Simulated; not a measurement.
## Cost against accuracy in the optics of AlAs

Aim: to see which settings the spectrum of AlAs depends on, and what each costs.

Program: an electronic-structure code. Level of theory: DFT, PBE, plane-wave PAW, default files, scalar-relativistic, independent-particle optical response without local fields. Results are calculated unless marked as measured.

In doubt: masses and optical values from hybrid runs of this build are listed as unsure, which bears on optical spectra.

## 1. Set-up

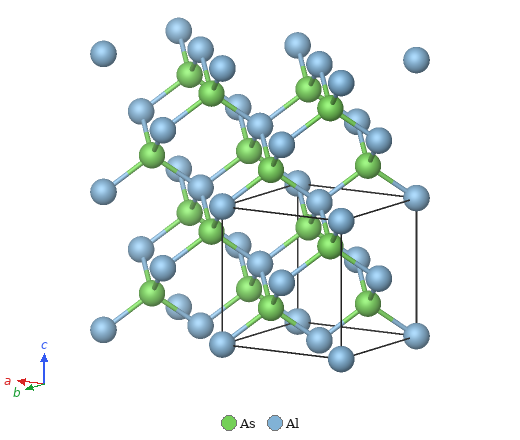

The cell as given, from a free direction (arsenic green, aluminium light blue). 2×1×2 cells are drawn. This picture shows the conventional cell, with its axes. Bonds to atoms that aren't drawn are left out. Some periodic images of atoms are drawn too.

## 2. Spectrum

With the density converged, the vertical transitions are summed over the zone.

Contents of input.yaml:

```yaml
crystal:
  lattice:
    - [0.0, 2.8304, 2.8304]
    - [2.8304, 0.0, 2.8304]
    - [2.8304, 2.8304, 0.0]
  atoms:
    - { symbol: As, position: [0.75, 0.75, 0.75] }
    - { symbol: Al, position: [0.0, 0.0, 0.0] }
kpoints:
  mp_grid: { grid: [7, 7, 7] }
scf:
  occupations: { method: fixed }
hamiltonian:
  xc: pbe
  pseudopotentials: { kind: paw }
output:
  optics:
    e_range: [0, 20]
    de: 0.05
    sigma: 0.1
    nscf_kmesh: { grid: [10, 10, 10] }
    bands: { spectra_wanted_up_to: 20 }
```

Started as:

```sh
dft run input.yaml --threads 4 --pin off --max-ram 8192MiB --backend cpu --events-out ev --progress --plain --runs-dir out
```

Numbers of over 12 decimals in the logs are rounded to 6 here.

The log of the run:

```text
[...]
Crystal: 2 atoms, lattice volume = 45.350 Å³
Basis set: ecut = 420 eV, 893 PW (Γ)
Bands: 13, of which v1, the nominal top of the filled ones, is band 9 counted from 1 (8 counted from 0)
[...]
Space group: F-43m (ITA 216), of the structure as read, at distance tolerance 3.6e-5 Å
k-points: 20 of 343 (time reversal used)
[...]
preconditioner: auto → none  [insulator: Δε(μ)=1.530 eV  Ē_g=9.902 eV  n_scr=14 (ndim 8)  ℏωp=15.6 eV  f_vac=0.006  ε∞_Penn≈3.5]
[...]
SCF 1 converged in 7 iterations: F = -5394.598939 eV  dr2 = 9.09e-12
[...]
SCF converged after 7 iterations
Free energy (F): -5394.598939 eV
[...]
Fermi energy:    6.368549 eV
[...]
(head of the table of spectra)
# eps_inf(xx yy zz) = 9.870333 9.870333 9.870333
# eps_inf_bands = all
# eps_inf_summed_bands(xx yy zz) = 9.846767 9.846767 9.846767
# eps_inf_completed(xx yy zz) = 9.870333 9.870333 9.870333
# k_sum = mesh_cells
# eps2_relative_error = 0.0017
# eps_inf_relative_error = 0.0037
# f_sum_n_eff(xx yy zz) = 8.522684 8.522684 8.522684 of n_electrons = 18.000000
# f_sum_n_eff_momentum_only(xx yy zz) = 8.157435 8.157435 8.157435
# n_bands = 31
# n_bands_set_by = photon_energy
# valid_up_to_ev = 27.128918
# evaluated_top_ev = 67.300000
# all_electron_strengths = true
# band_completion = completed
# lanczos_steps = 6
# wanted_up_to_ev = 20.000000
# change_inside_cells = 0.0001 (estimated)
```

The job ended after 9.1 s (4 threads of Arm Neoverse V1, shared host; peak memory 0.61 GiB).

This step gave:

```
electronic dielectric constant ε∞, mean over x, y and z (by symmetry where fewer were run)                                                          : 9.870
absorption onset, first axis (α over 10⁴ cm⁻¹, or the direct gap if that lies higher)                                                               : 2.126 eV
main peak of Im epsilon, first axis                                                                                                                 : 4.248 eV
centre of weight of the strongest loss peak in the window                                                                                           : 16.23 eV
photocurrent from vertical transitions in a film 500 nm thick on a perfect mirror (two passes), AM1.5G, no front reflection, all carriers collected : 11.77 mA/cm²
least direct gap on the mesh                                                                                                                        : 2.054 eV
bands summed                                                                                                                                        : 31
spectra valid up to                                                                                                                                 : 27.13 eV
program's estimate of the k-sum error in Im epsilon                                                                                                 : 0.17 %
electrons in the f-sum                                                                                                                              : 8.523
```

The Im ε, any direction has structure finer than the step of the table below, so its rows give means over 2 eV, whole bins alone (the curve runs from 0 to 20 eV). Peaks (eV: height): 4.2: 43.4.

The Im ε, any direction by photon energy; means over each step:

```csv
photon energy (eV),"Im ε, any direction"
2,0.627
4,18.6
6,8.78
8,2.79
10,1.15
12,0.458
14,0.307
16,0.219
18,0.162
```

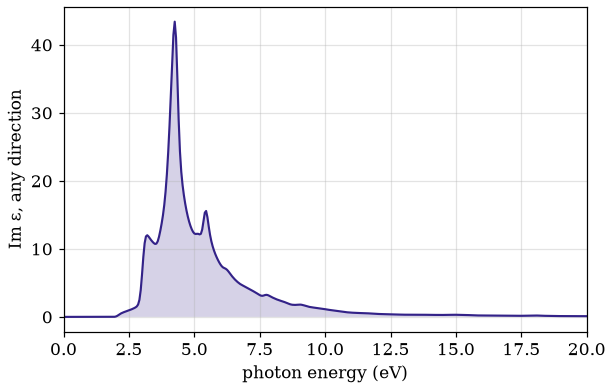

Im ε, any direction against photon energy.

## 3. Base functional on a coarse mesh, 7×7×7

A hybrid is affordable only on a coarse mesh and without interpolation, so the base functional is run as a yardstick in that way too.

input.yaml, the sections that differ from step 2:

```yaml
kpoints:
  mp_grid: { grid: [5, 5, 5] }
scf:
  occupations: { method: fixed }
  n_extra_bands: 12
output:
  optics:
    e_range: [0, 15]
    de: 0.05
    sigma: 0.2
    nscf_kmesh: { grid: [7, 7, 7] }
    kdotp_interpolation: "off"
    bands: scf
# crystal, hamiltonian: as in step 2
```

The log of the run:

```text
[...]
Crystal: 2 atoms, lattice volume = 45.350 Å³
Basis set: ecut = 420 eV, 893 PW (Γ)
Bands: 21, of which v1, the nominal top of the filled ones, is band 9 counted from 1 (8 counted from 0)
[...]
k-points: 10 of 125 (time reversal used)
[...]
SCF 1 converged in 7 iterations: F = -5394.567457 eV  dr2 = 9.16e-13
[...]
SCF converged after 7 iterations
Free energy (F): -5394.567457 eV
[...]
Fermi energy:    6.381531 eV
[...]
(head of the table of spectra)
# eps_inf(xx yy zz) = 10.748339 10.748339 10.748339
# eps_inf_bands = summed_by_request
# eps_inf_summed_bands(xx yy zz) = 10.748339 10.748339 10.748339
# k_sum = mesh_points (output.optics.kdotp_interpolation: off)
# eps_inf_relative_error = 0.1249
# f_sum_n_eff(xx yy zz) = 8.102637 8.102637 8.102637 of n_electrons = 18.000000
# f_sum_n_eff_momentum_only(xx yy zz) = 8.068792 8.068792 8.068792
# n_bands = 21
# valid_up_to_ev = 17.547595
# evaluated_top_ev = 59.000000
# all_electron_strengths = true
```

It took 1.6 s on 4 threads; peak memory 0.29 GiB; 4.3 s of CPU time.

Read-outs, printed or worked out from the files:

```
electronic dielectric constant ε∞, mean over x, y and z (by symmetry where fewer were run) : 10.75
least direct gap on the mesh                                                               : 2.052 eV
bands summed                                                                               : 21
spectra valid up to                                                                        : 17.55 eV
electrons in the f-sum                                                                     : 8.103
```

The sum runs over mesh points 0.27 Å⁻¹ apart with no interpolation, so peaks are partly noise of the mesh and static values carry its error.

The runs together. Im ε against photon energy; read off at these points:

```csv
photon energy (eV),base run,"base functional on a coarse mesh, 7×7×7"
1.0,0,0
2.0,0.0573,2.86
3.0,6.23,23.5
4.0,24.2,45.7
4.2,41.5,47.9
5.0,12.3,6.57
6.0,7.70,11.4
7.0,4.30,4.45
8.0,2.83,1.31
9.0,1.80,2.69
10.0,1.13,1.19
11.0,0.626,0.511
12.0,0.437,0.522
13.0,0.323,0.357
14.0,0.306,0.291
15.0,0.312,0.368
16.0,0.206,-
17.0,0.166,-
18.0,0.205,-
19.0,0.119,-
20.0,0.106,-
```

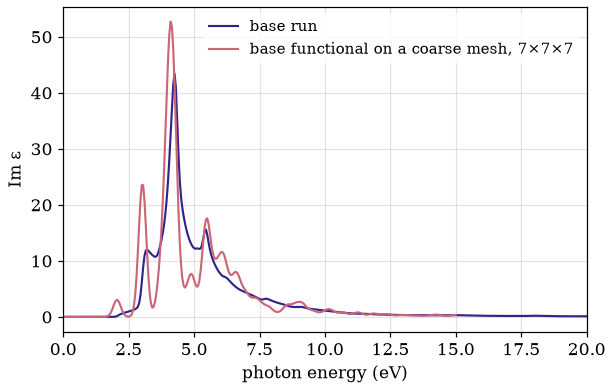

Im ε, plotted against photon energy.

ε∞ goes from 9.87 to 10.7 and the least direct gap stays at 2.05 eV, in 17 % of the base run's time. The lines are 0.2 eV wide here and 0.1 eV there, which moves peaks by itself. This run lacks the estimate for the higher bands; the summed bands alone gave 9.85 in the other.

## 4. Hybrid HSE06

A hybrid functional mixes in exact exchange, which opens the gap towards quasiparticle values at a higher cost.

This step: DFT, HSE06, plane-wave PAW, default files, scalar-relativistic, independent-particle optical response without local fields.

input.yaml, the sections that differ from step 3:

```yaml
hamiltonian:
  xc: hse06
  pseudopotentials: { kind: paw }
output:
  optics:
    e_range: [0, 15]
    de: 0.05
    sigma: 0.2
    nscf_kmesh: { grid: [8, 8, 8] }
    bands: scf
# crystal, kpoints, scf: as in step 3
```

The log of the run:

```text
[...]
Crystal: 2 atoms, lattice volume = 45.350 Å³
Basis set: ecut = 420 eV, 893 PW (Γ)
Bands: 21, of which v1, the nominal top of the filled ones, is band 9 counted from 1 (8 counted from 0)
[...]
k-points: 10 of 125 (time reversal used)
[...]
SCF 4 converged in 2 iterations: F = -5396.301194 eV  dr2 = 8.86e-12
[...]
Free energy (F): -5396.301194 eV
[...]
Fermi energy:    5.928551 eV
[...]
(head of the table of spectra)
# eps_inf(xx yy zz) = 7.908224 7.908224 7.908224
# eps_inf_bands = summed_by_request
# eps_inf_summed_bands(xx yy zz) = 7.908224 7.908224 7.908224
# k_sum = mesh_points (a hybrid's exchange is known at the k-points alone)
# f_sum_n_eff(xx yy zz) = 9.004501 9.004501 9.004501 of n_electrons = 18.000000
# f_sum_n_eff_momentum_only(xx yy zz) = 7.012336 7.012336 7.012336
# n_bands = 21
# valid_up_to_ev = 10.664045
# loss_band_truncation_warned_of = loss_summed_bands_xx loss_summed_bands_yy loss_summed_bands_zz
# evaluated_top_ev = 64.000000
# all_electron_strengths = true
```

Wall time 5.8 min (4 threads); peak memory 0.92 GiB; 22 min of CPU time.

Read-outs, printed or worked out from the files:

```
electronic dielectric constant ε∞, mean over x, y and z (by symmetry where fewer were run) : 7.908
least direct gap on the mesh                                                               : 2.963 eV
spectra valid up to                                                                        : 10.66 eV
electrons in the f-sum                                                                     : 9.005
```

The sum runs over mesh points 0.24 Å⁻¹ apart with no interpolation, so peaks are partly noise of the mesh and static values carry its error.

The runs together. The Im ε by photon energy; read off at these points:

```csv
photon energy (eV),yardstick,hybrid HSE06
1.0,0,0
2.0,2.86,0
3.0,23.5,1.18
4.0,45.7,10.5
5.0,6.57,37.3
5.5,17.6,6.73
6.0,11.4,11.4
6.4,7.47,17.4
7.0,4.45,7.35
8.0,1.31,4.27
9.0,2.69,2.02
10.0,1.19,1.34
11.0,0.511,-
12.0,0.522,-
13.0,0.357,-
14.0,0.291,-
15.0,0.368,-
```

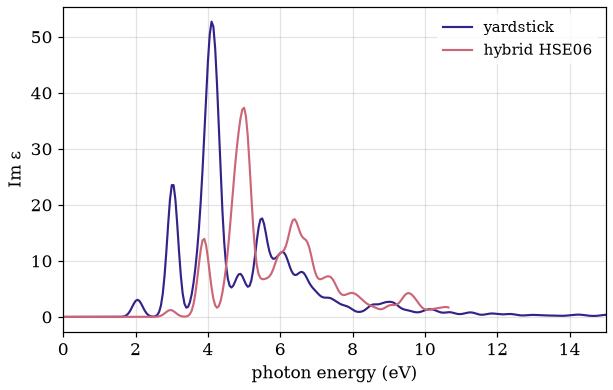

Im ε against photon energy.

Against “base functional on a coarse mesh, 7×7×7”: ε∞ goes from 10.7 to 7.91 and the least direct gap goes from 2.05 to 2.96 eV, at 224 times that run's time.

## 5. Functional LDA

The cell stays as it is, so only the potential changes with the functional.

This step: DFT, LDA, plane-wave PAW, default files, scalar-relativistic, independent-particle optical response without local fields.

Contents of input.yaml:

```yaml
crystal:
  lattice:
    - [0.0, 2.8304, 2.8304]
    - [2.8304, 0.0, 2.8304]
    - [2.8304, 2.8304, 0.0]
  atoms:
    - { symbol: As, position: [0.75, 0.75, 0.75] }
    - { symbol: Al, position: [0.0, 0.0, 0.0] }
kpoints:
  mp_grid: { grid: [7, 7, 7] }
scf:
  occupations: { method: fixed }
hamiltonian:
  xc: lda
  pseudopotentials: { kind: paw }
output:
  optics:
    e_range: [0, 20]
    de: 0.05
    sigma: 0.1
    nscf_kmesh: { grid: [10, 10, 10] }
    bands: { spectra_wanted_up_to: 20 }
```

The log of the run:

```text
[...]
Crystal: 2 atoms, lattice volume = 45.350 Å³
Basis set: ecut = 420 eV, 893 PW (Γ)
Bands: 13, of which v1, the nominal top of the filled ones, is band 9 counted from 1 (8 counted from 0)
[...]
k-points: 20 of 343 (time reversal used)
[...]
SCF 1 converged in 9 iterations: F = -5287.484030 eV  dr2 = 4.15e-13
[...]
SCF converged after 9 iterations
Free energy (F): -5287.484030 eV
[...]
Fermi energy:    6.122708 eV
[...]
(head of the table of spectra)
# eps_inf(xx yy zz) = 10.325915 10.325915 10.325915
# eps_inf_bands = all
# eps_inf_summed_bands(xx yy zz) = 10.302110 10.302110 10.302110
# eps_inf_completed(xx yy zz) = 10.325915 10.325915 10.325915
# k_sum = mesh_cells
# eps2_relative_error = 0.0018
# eps_inf_relative_error = 0.0037
# f_sum_n_eff(xx yy zz) = 8.502254 8.502254 8.502254 of n_electrons = 18.000000
# f_sum_n_eff_momentum_only(xx yy zz) = 8.166208 8.166208 8.166208
# n_bands = 31
# n_bands_set_by = photon_energy
# valid_up_to_ev = 27.234354
# evaluated_top_ev = 67.300000
# all_electron_strengths = true
# band_completion = completed
# lanczos_steps = 6
# wanted_up_to_ev = 20.000000
# change_inside_cells = 0.0001 (estimated)
```

Run time: 9.5 s. Hardware: 4 threads; peak memory 0.61 GiB.

This step gave:

```
electronic dielectric constant ε∞, mean over x, y and z (by symmetry where fewer were run)                                                          : 10.33
absorption onset, first axis (α over 10⁴ cm⁻¹, or the direct gap if that lies higher)                                                               : 1.925 eV
main peak of Im epsilon, first axis                                                                                                                 : 4.158 eV
centre of weight of the strongest loss peak in the window                                                                                           : 16.15 eV
photocurrent from vertical transitions in a film 500 nm thick on a perfect mirror (two passes), AM1.5G, no front reflection, all carriers collected : 16.08 mA/cm²
least direct gap on the mesh                                                                                                                        : 1.848 eV
bands summed                                                                                                                                        : 31
spectra valid up to                                                                                                                                 : 27.23 eV
program's estimate of the k-sum error in Im epsilon                                                                                                 : 0.18 %
electrons in the f-sum                                                                                                                              : 8.502
```

The Im ε has structure finer than the step of the table below, so its rows give means over 2 eV, whole bins alone (the curve runs from 0 to 20 eV). Peaks (eV: height): base run 4.2: 43.4; functional LDA 4.2: 43.9.

The runs together. Im ε against photon energy; means over each step:

```csv
photon energy (eV),base run,functional LDA
2,0.627,1.36
4,18.6,19.1
6,8.78,8.46
8,2.79,2.68
10,1.15,1.11
12,0.458,0.442
14,0.307,0.303
16,0.219,0.213
18,0.162,0.162
```

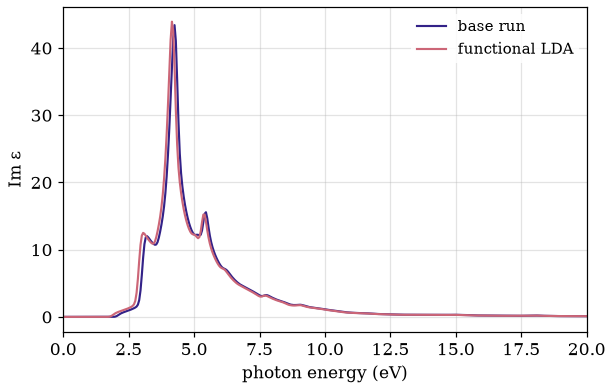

Im ε, plotted against photon energy.

ε∞ goes from 9.87 to 10.3, the least direct gap goes from 2.05 to 1.85 eV, the onset goes from 2.13 to 1.92 eV and the main peak goes from 4.25 to 4.16 eV, at about the same cost.

## 6. Functional PBEsol

Against step 2, at the same geometry, the functional changes.

This step: DFT, PBEsol, plane-wave PAW, default files, scalar-relativistic, independent-particle optical response without local fields.

Changes to input.yaml since step 5:

```diff
@@ -13,3 +13,3 @@
 hamiltonian:
-  xc: lda
+  xc: pbesol
   pseudopotentials: { kind: paw }
```

Total energies of two functionals don't compare.

The log of the run:

```text
[...]
Crystal: 2 atoms, lattice volume = 45.350 Å³
Basis set: ecut = 420 eV, 893 PW (Γ)
Bands: 13, of which v1, the nominal top of the filled ones, is band 9 counted from 1 (8 counted from 0)
[...]
k-points: 20 of 343 (time reversal used)
[...]
SCF 1 converged in 9 iterations: F = -5338.438666 eV  dr2 = 1.73e-13
[...]
SCF converged after 9 iterations
Free energy (F): -5338.438666 eV
[...]
Fermi energy:    6.274565 eV
[...]
(head of the table of spectra)
# eps_inf(xx yy zz) = 10.174691 10.174691 10.174691
# eps_inf_bands = all
# eps_inf_summed_bands(xx yy zz) = 10.151038 10.151038 10.151038
# eps_inf_completed(xx yy zz) = 10.174691 10.174691 10.174691
# k_sum = mesh_cells
# eps2_relative_error = 0.0017
# eps_inf_relative_error = 0.0037
# f_sum_n_eff(xx yy zz) = 8.516293 8.516293 8.516293 of n_electrons = 18.000000
# f_sum_n_eff_momentum_only(xx yy zz) = 8.162219 8.162219 8.162219
# n_bands = 31
# n_bands_set_by = photon_energy
# valid_up_to_ev = 27.136310
# evaluated_top_ev = 67.200000
# all_electron_strengths = true
# band_completion = completed
# lanczos_steps = 6
# wanted_up_to_ev = 20.000000
# change_inside_cells = 0.0001 (estimated)
```

Elapsed: 9.3 s, on 4 threads; peak memory 0.61 GiB.

Numbers from this step:

* electronic dielectric constant ε∞, mean over x, y and z (by symmetry where fewer were run): 10.17
* absorption onset, first axis (α over 10⁴ cm⁻¹, or the direct gap if that lies higher): 2.037 eV
* main peak of Im epsilon, first axis: 4.182 eV
* centre of weight of the strongest loss peak in the window: 16.18 eV
* photocurrent from vertical transitions in a film 500 nm thick on a perfect mirror (two passes), AM1.5G, no front reflection, all carriers collected: 13.54 mA/cm²
* least direct gap on the mesh: 1.962 eV
* spectra valid up to: 27.14 eV
* program's estimate of the k-sum error in Im epsilon: 0.17 %
* electrons in the f-sum: 8.516

The Im ε has structure finer than the step of the table below, so its rows give means over 1 eV, whole bins alone (the curve runs from 0 to 20 eV). Peaks (eV: height): base run 4.2: 43.4; functional PBEsol 4.2: 43.6.

The runs together. The Im ε by photon energy; means over each step:

```csv
photon energy (eV),base run,functional PBEsol
1,0,0
2,0.284,0.386
3,6.40,7.20
4,24.2,25.3
5,14.3,14.0
6,8.50,8.11
7,4.34,4.23
8,2.78,2.70
9,1.73,1.68
10,1.13,1.09
11,0.653,0.629
12,0.449,0.438
13,0.340,0.331
14,0.302,0.294
15,0.293,0.285
16,0.208,0.201
17,0.166,0.163
18,0.177,0.176
19,0.124,0.123
```

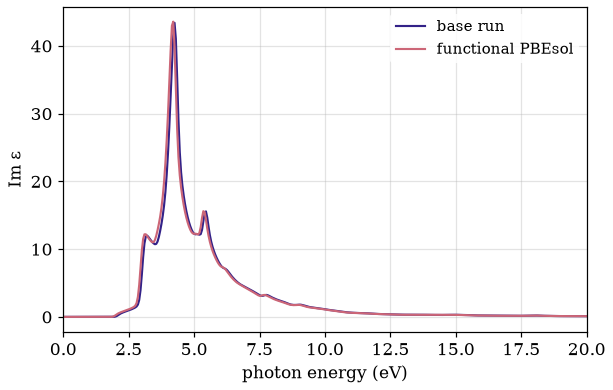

Im ε, plotted against photon energy.

ε∞ goes from 9.87 to 10.2, the least direct gap goes from 2.05 to 1.96 eV, the onset goes from 2.13 to 2.04 eV and the main peak goes from 4.25 to 4.18 eV, at about the same cost.

[end of part 1 of 2]

[Logs are printed without paths, hosts, clocks, repeated set-up lines and the standing remarks that a program may print on its own settings, such as how far it seeks lower states.]

[Hosts, paths, dates, database ids (printed as entryN), source tags and the programs' standing remarks are cut or masked in the printed files.]
